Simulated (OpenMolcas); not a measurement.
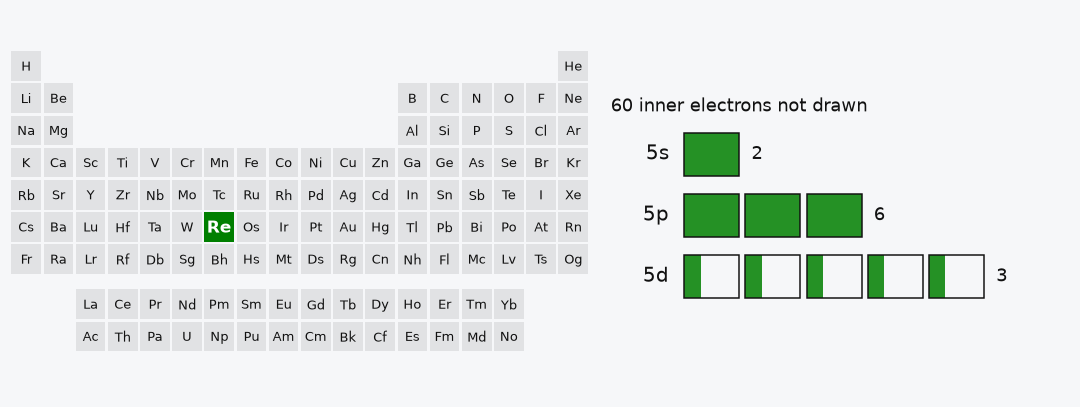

Fig. 1: Left, the place of rhenium in the periodic table; right, the outer shells of the leading configuration of the lowest level: a box for each of the 2l + 1 orbitals, shaded by the share of the shell that is filled, with the electron count at the right.

**Multiconfigurational calculation, with input and output: Re⁴⁺**

Re⁴⁺. Computed at this level: state-averaged MS-CASPT2, IPEA shift 0.25, imaginary shift 0.1 hartree, closed shells 5s 5p correlated, active space 3 electrons in the shells 5d 6d, basis ANO-RCC-VDZ, DKH2 scalar Hamiltonian, spin-orbit coupling by RASSI with atomic mean-field integrals (OpenMolcas).

**The input**
```
&GATEWAY
Coord
1

Re 0.0 0.0 0.0
Basis=ANO-RCC-VDZ
Group=XYZ
NoMove
AngMom=0.0 0.0 0.0
AMFI
&SEWARD
&RASSCF
FileOrb=start.orb
Symmetry=1
Spin=4
nActEl=3 0 0
Inactive=15 19
Ras2=5 0
CIRoot=10 10 1
SDav=10
CIMx=300
Iter=120 100
PrWF=0.3
OrbListing=Nothing
MaxOrb=0
Atom
>>> COPY $Project.JobIph JOBPRE
&RASSCF
FileOrb=start.orb
Symmetry=1
Spin=4
nActEl=3 0 0
Inactive=15 19
Ras2=10 0
CIRoot=10 10 1
SDav=120
CIMx=300
Iter=120 100
PrWF=0.3
OrbListing=Nothing
MaxOrb=0
Atom
>>> COPY $Project.JobIph JOB001
&RASSCF
FileOrb=start.orb
Symmetry=1
Spin=2
nActEl=3 0 0
Inactive=15 19
Ras2=10 0
CIRoot=40 40 1
SDav=330
CIMx=300
Iter=120 100
PrWF=0.3
OrbListing=Nothing
MaxOrb=0
Atom
>>> COPY $Project.JobIph JOB002
&RASSI
NrOfJobIphs=2 10 40
1 2 3 4 5 6 7 8 9 10
1 2 3 4 5 6 7 8 9 10 11 12 13 14 15 16 17 18 19 20 21 22 23 24 25 26 27
28 29 30 31 32 33 34 35 36 37 38 39 40
IphNames
JOB001
JOB002
EJob
SpinOrbit
DIPRint=1.0
SOCoupling=1000.0
Subsets=2
MEES
Property=10
'ANGMOM' 1 'ANGMOM' 2 'ANGMOM' 3 'MLTPL  1' 1 'MLTPL  1' 2 'MLTPL  1' 3
'AMFI' 1 'AMFI' 2 'AMFI' 3 'MLTPL  2' 6
SOProperty=3
'ANGMOM' 1 'ANGMOM' 2 'ANGMOM' 3
>>> COPY JOB001 $Project.JobIph
&CASPT2
Multistate=10 1 2 3 4 5 6 7 8 9 10
Frozen=14 16
IPEA=0.25
Imaginary=0.1
MaxIter=60
WThr=0.0 0.3 0.05
PrWF=0.5
NoMix
>>> COPY JOB002 $Project.JobIph
&CASPT2
Multistate=40 1 2 3 4 5 6 7 8 9 10 11 12 13 14 15 16 17 18 19 20 21 22
23 24 25 26 27 28 29 30 31 32 33 34 35 36 37 38 39 40
Frozen=14 16
IPEA=0.25
Imaginary=0.1
MaxIter=60
WThr=0.0 0.3 0.05
PrWF=0.5
NoMix
```

The file start.orb holds starting orbitals from an earlier step. A driver script formed the levels outside the program, from RASSI's spin-orbit matrix and the CASPT2 energies (for multi-state variants, the effective Hamiltonian), averaged over the components of each term or state. The log and the time are those of the CASPT2 step.

Launched with:
```bash
OMP_NUM_THREADS=1 MOLCAS_MEM=2252 MOLCAS_PROJECT=a pymolcas a.inp > a.log  # once for each step of the input, in one work folder
```

**Log (extracts)**
```
--- CASPT2 ---
Orbital specifications:
      -----------------------

      Symmetry species                           1   2
                                                ag  au
      Frozen orbitals                           14  16
      Inactive orbitals                          1   3
      Active orbitals                           10   0
      Secondary orbitals                         2  13
      Deleted orbitals                           0   0
      Number of basis functions                 27  32
Type of calculation                        MS-CASPT2
      Fock operator                              state-specific
      IPEA shift                                 0.25
      Real shift                                 0.00
      Imaginary shift                            0.10
      The input orbitals will be transformed to quasi-canonical
Reference energy:      -16673.3414981164
      E2 (Non-variational):      -0.1633979705
      Shift correction:          -0.0000523475
      E2 (Variational):          -0.1634503180
      Total energy:          -16673.5049484344
      Residual norm:              0.0000002395
      Reference weight:           0.97247
      Contributions to the CASPT2 correlation energy
      Active & Virtual Only:         -0.0068572147
      One Inactive Excited:          -0.0708865841
      Two Inactive Excited:          -0.0856541717
Reference energy:      -16673.3414981164
      E2 (Non-variational):      -0.1633900307
      Shift correction:          -0.0000523344
      E2 (Variational):          -0.1634423651
      Total energy:          -16673.5049404815
      Residual norm:              0.0000002371
      Reference weight:           0.97248
      Contributions to the CASPT2 correlation energy
      Active & Virtual Only:         -0.0068601688
      One Inactive Excited:          -0.0708774900
      Two Inactive Excited:          -0.0856523719
::    CASPT2 Root  1     Total energy: -16673.50494843
::    CASPT2 Root  2     Total energy: -16673.50494048
::    CASPT2 Root  3     Total energy: -16673.50495320
::    CASPT2 Root  4     Total energy: -16673.50433785
::    CASPT2 Root  5     Total energy: -16673.50552058
::    CASPT2 Root  6     Total energy: -16673.50488757
::    CASPT2 Root  7     Total energy: -16673.50516996
::    CASPT2 Root  8     Total energy: -16673.45529080
::    CASPT2 Root  9     Total energy: -16673.45528268
::    CASPT2 Root 10     Total energy: -16673.45527961
::    MS-CASPT2 Root  1     Total energy: -16673.50582088
::    MS-CASPT2 Root  2     Total energy: -16673.50553278
::    MS-CASPT2 Root  3     Total energy: -16673.50521385
::    MS-CASPT2 Root  4     Total energy: -16673.50486924
::    MS-CASPT2 Root  5     Total energy: -16673.50468817
::    MS-CASPT2 Root  6     Total energy: -16673.50439372
::    MS-CASPT2 Root  7     Total energy: -16673.50425188
::    MS-CASPT2 Root  8     Total energy: -16673.45528596
::    MS-CASPT2 Root  9     Total energy: -16673.45527989
::    MS-CASPT2 Root 10     Total energy: -16673.45527480
--- CASPT2 ---
Orbital specifications:
      -----------------------

      Symmetry species                           1   2
                                                ag  au
      Frozen orbitals                           14  16
      Inactive orbitals                          1   3
      Active orbitals                           10   0
      Secondary orbitals                         2  13
      Deleted orbitals                           0   0
      Number of basis functions                 27  32
Type of calculation                        MS-CASPT2
      Fock operator                              state-specific
      IPEA shift                                 0.25
      Real shift                                 0.00
      Imaginary shift                            0.10
      The input orbitals will be transformed to quasi-canonical
Reference energy:      -16673.2809134495
      E2 (Non-variational):      -0.1680778909
      Shift correction:          -0.0001665943
      E2 (Variational):          -0.1682444852
      Total energy:          -16673.4491579347
      Residual norm:              0.0000000525
      Reference weight:           0.96812
      Contributions to the CASPT2 correlation energy
      Active & Virtual Only:         -0.0091390396
      One Inactive Excited:          -0.0721681902
      Two Inactive Excited:          -0.0867706611
Reference energy:      -16673.2809134495
      E2 (Non-variational):      -0.1681097000
      Shift correction:          -0.0001719434
      E2 (Variational):          -0.1682816434
      Total energy:          -16673.4491950929
      Residual norm:              0.0000000638
      Reference weight:           0.96801
      Contributions to the CASPT2 correlation energy
      Active & Virtual Only:         -0.0091687717
      One Inactive Excited:          -0.0721584024
      Two Inactive Excited:          -0.0867825259
::    CASPT2 Root  1     Total energy: -16673.44915793
::    CASPT2 Root  2     Total energy: -16673.44919509
::    CASPT2 Root  3     Total energy: -16673.44921103
::    CASPT2 Root  4     Total energy: -16673.44914796
::    CASPT2 Root  5     Total energy: -16673.44915941
::    CASPT2 Root  6     Total energy: -16673.44917751
::    CASPT2 Root  7     Total energy: -16673.44916931
::    CASPT2 Root  8     Total energy: -16673.44919637
::    CASPT2 Root  9     Total energy: -16673.44921266
::    CASPT2 Root 10     Total energy: -16673.42715901
::    CASPT2 Root 11     Total energy: -16673.42717195
::    CASPT2 Root 12     Total energy: -16673.42755260
::    CASPT2 Root 13     Total energy: -16673.42748665
::    CASPT2 Root 14     Total energy: -16673.42755893
::    CASPT2 Root 15     Total energy: -16673.42759861
::    CASPT2 Root 16     Total energy: -16673.42752437
::    CASPT2 Root 17     Total energy: -16673.42734952
::    CASPT2 Root 18     Total energy: -16673.42745056
::    CASPT2 Root 19     Total energy: -16673.42738269
::    CASPT2 Root 20     Total energy: -16673.42752474
::    CASPT2 Root 21     Total energy: -16673.44310294
::    CASPT2 Root 22     Total energy: -16673.44313178
::    CASPT2 Root 23     Total energy: -16673.44314298
::    CASPT2 Root 24     Total energy: -16673.42943537
::    CASPT2 Root 25     Total energy: -16673.42956013
::    CASPT2 Root 26     Total energy: -16673.42931123
::    CASPT2 Root 27     Total energy: -16673.42934801
::    CASPT2 Root 28     Total energy: -16673.42938335
::    CASPT2 Root 29     Total energy: -16673.38211552
::    CASPT2 Root 30     Total energy: -16673.38201196
```

**Spin-orbit levels, grouped by J and assigned**

```tsv
Configuration	Level	E (cm⁻¹)	LS purity (%)	Landé g
5d³	⁴F₃/₂	0	83	0.484
5d³	⁴F₅/₂	5,706	95	1.037
5d³	⁴F₇/₂	10,410	87	1.198
5d³	J = 3/2 (even, mixed)	13,440	45	1.380
5d³	⁴F₉/₂	13,740	62	1.234
5d³	⁴P₁/₂	15,660	66	1.994
5d³	²G₇/₂	21,550	85	0.940
5d³	²H₉/₂	22,870	55	1.064
5d³	⁴P₅/₂	23,300	90	1.556
5d³	J = 3/2 (even, mixed)	25,790	44	1.211
5d³	²P₁/₂	26,430	66	1.343
5d³	²H₁₁/₂	31,080	100	1.091
5d³	²D₅/₂	32,190	87	1.213
5d³	²G₉/₂	34,640	55	1.057
5d³	J = 3/2 (even, mixed)	36,610	55	1.186
5d³	²F₅/₂	38,350	86	0.909
5d³	²F₇/₂	38,900	95	1.133
5d³	²D₃/₂	57,160	97	0.806
5d³	²D₅/₂	57,710	84	1.172
```

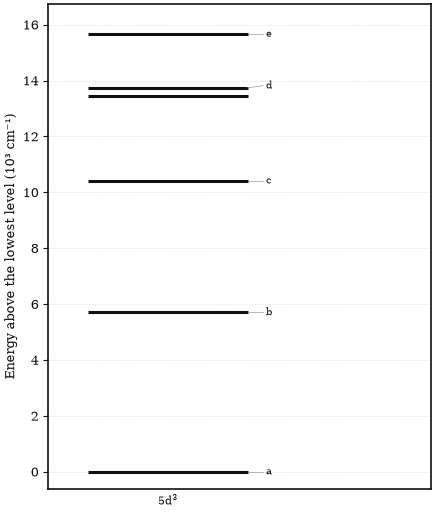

Fig. 2: The lowest computed levels of Re V (Re⁴⁺), 5 of them lettered. a: 5d³ ⁴F₃/₂ at 0; b: 5d³ ⁴F₅/₂ at 5,710 cm⁻¹; c: 5d³ ⁴F₇/₂ at 10,400 cm⁻¹; d: 5d³ ⁴F₉/₂ at 13,700 cm⁻¹; e: 5d³ ⁴P₁/₂ at 15,700 cm⁻¹.

**Summary**

```
                                 quantity                                                     value
                                  outcome  converged; degenerate states are split by up to 345 cm⁻¹
                             lowest level                                                 5d³ ⁴F₃/₂
                      first excited level                   5d³ ⁴F₅/₂, 5,706 cm⁻¹ (measured: 4,853)
      energy of the lowest spin-free term                                      −16673.50497 hartree
    energy of the lowest spin-orbit level                                      −16673.55934 hartree
                CASPT2 correlation energy                                           −0.1635 hartree
largest spread among components of a term                                                344.8 cm⁻¹
                  lowest reference weight                                                     0.944
                                 hardware                                 1 CPU thread, shared host
                                wall time                                                   5.1 min
```

**Notes**

The components of ⁴F, which symmetry makes degenerate, are split by 345 cm⁻¹ in CASPT2, and those of 4 more by over 50 cm⁻¹. This is an artefact; the levels of such states rest on averages and are uncertain by about as much. Caveats: extra active shells serve correlation only, their own levels not computed; small basis contracted for the neutral atom, rough for a high charge; only configurations of the active space are included.

The OpenMolcas run behind this needed 5.1 min of wall time on one thread (processor not recorded).
